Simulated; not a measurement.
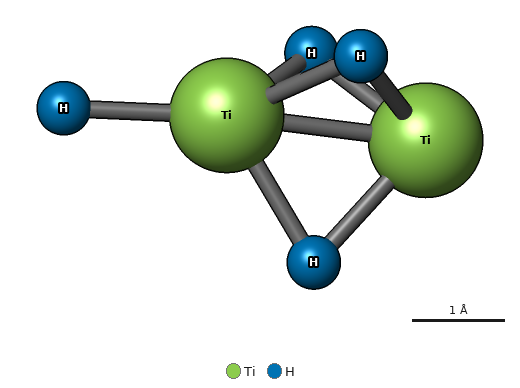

Fig. 1: The structure as given in the input (ball-and-stick view, seen at a tilt). Sticks mark near contacts. Bond lengths as drawn: H–Ti 1.80 to 1.89 Å and Ti–Ti 2.25 Å.

**Single-point calculation, with input and output: Ti2H4**

Ti2H4, multiplicity 3, computed with UKS B2PLYP (frozen core)/def2-TZVP.

The geometry comes from this level: r2SCAN-D4/def2-TZVP.

## What the program printed
```
Functional definition: B2PLYP
  name "B2PLYP"
  cite "Grimme, J. Chem. Phys. 124, 034108 (2006) doi:10.1063/1.2148954"
  cite "Becke, Phys. Rev. A 38, 3098 (1988) doi:10.1103/PhysRevA.38.3098"
  cite "Lee, Yang & Parr, Phys. Rev. B 37, 785 (1988) doi:10.1103/PhysRevB.37.785"
  parameter a = 0.53
  parameter c = 0.27
  exchange = (1 - a)*b88_x + a*exact_x
  correlation = (1 - c)*lyp_c + c*(mp2_os + mp2_ss)
these checks for a lower state are left out or cut short: starts
998 factors; integrals over basis functions are off by at most 1.3e-3 eV
mean field evaluation 1: about -46274.3280 eV, gradient 6.5e0 eV
mean field evaluation 2: about -46274.6814 eV, gradient 6.4e-1 eV
mean field evaluation 4: about -46274.7355 eV, gradient 4.0e-1 eV
mean field evaluation 8: about -46274.7415 eV, gradient 2.2e-2 eV
mean field -46274.74155305 eV, -1700.5653859281 hartree, gradient 3.0e-6 eV, S^2 2.938074; 0 other end points of the search recorded, 0 dependent functions left out
10 core orbitals not correlated: weight in the atoms' cores, before any rotation towards them, 1.000 or more for the frozen orbitals, at most 0.000 for the correlated occupied ones
reference -46274.74172097 eV, -1700.5653920990 hartree; 15, 13 occupied and 89, 91 virtual orbitals, 998 factors
second order -23.17945704 eV of doubles, -0.00000000 eV of singles
Total energy: -46281.00017437 eV, -1700.7953860193 hartree
Checks for a lower state left out: starts
```

The run was set up as follows.

## Input file
```yaml
crystal:
  periodic: [false, false, false]
  atoms:
    - {symbol: Ti, position_ang: [-0.233247, 0.393471, -0.454662]}
    - {symbol: Ti, position_ang: [0.584555, -0.978363, 1.130850]}
    - {symbol: H, position_ang: [0.691140, -1.217864, -0.720419]}
    - {symbol: H, position_ang: [-1.048010, 1.299393, -1.777057]}
    - {symbol: H, position_ang: [1.151810, 0.778496, 0.779292]}
    - {symbol: H, position_ang: [-1.146259, -0.275133, 1.041986]}
basis:
  gaussian: {orbitals: def2-TZVP, initial_orbitals: start.molden}
magnetization: {spin_polarized: true, initial_magnetization: 2}
hamiltonian: {xc: {name: B2PLYP}}
scf: {omitted_lower_state_checks: [starts]}
```

Launched with:
```bash
dft run in.yaml --threads 4 --pin off --events-out ev --progress --plain --max-ram 3916MiB
```

## Key numbers

```csv
quantity,value
outcome,converged
total energy,−46281.0002 eV
mean-field energy,−46274.7417 eV
⟨S²⟩,2.938
SCF solution under orbital rotations,stable
hardware,"4 threads of Intel Xeon, 31 GiB of memory available, shared host"
wall time,4.3 s (CPU time 16 s)
peak memory,0.34 GiB
```

## Notes

⟨S²⟩ is 2.94 against 2.00 for a pure state: the solution is spin-contaminated.
